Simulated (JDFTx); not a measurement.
System: Ta.

```cif
data_structure
_symmetry_space_group_name_H-M 'P 1'
_symmetry_Int_Tables_number 1
_cell_length_a 3.2456
_cell_length_b 3.2456
_cell_length_c 3.2780
_cell_angle_alpha 90.000
_cell_angle_beta 90.000
_cell_angle_gamma 90.000
_cell_volume 34.53
loop_
_atom_site_label
_atom_site_type_symbol
_atom_site_fract_x
_atom_site_fract_y
_atom_site_fract_z
_atom_site_occupancy
Ta1 Ta 0.00000 0.00000 0.00000 1
Ta2 Ta 0.50000 0.50000 0.50000 1
```

Space group I4/mmm; changed on purpose from its base cell (relaxed cell strained by 0.01 in Voigt component 1); computed pressure about −2 GPa in this cell.

Computed with Kohn-Sham DFT of a periodic cell, LDA, PseudoDojo-SR-LDA-0.4.1-standard in JDFTx 1.7.0 (patched build).

Q: What will maps of the valence pseudo-density and electron localisation function show?

A: Ta–Ta (2.82 Å): ρ is about 0.32 e/Å³ halfway; the ELF is about 0.25 at the midpoint (no shared electron pair shows on this line).

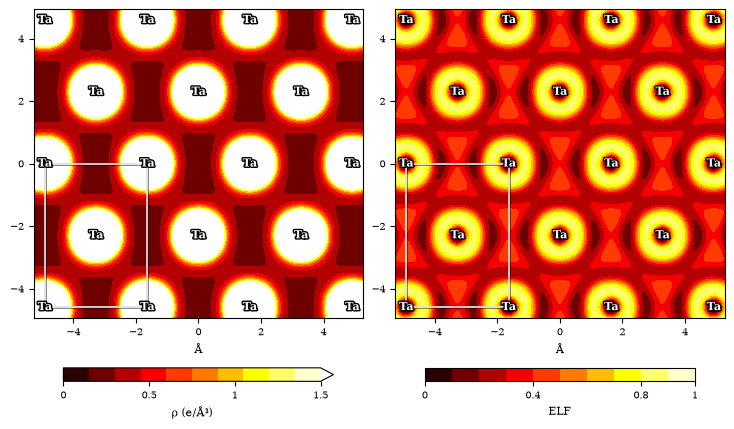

Computed valence pseudo-density and electron localisation function on the (110) plane of the conventional cell, in this order. 

Run time: the LDA relaxation behind this needed 57 s of wall time on one thread of Arm Neoverse V1. Command: `jdftx -c 1 -i Ta.in -o Ta.out`. The host was shared with other jobs.
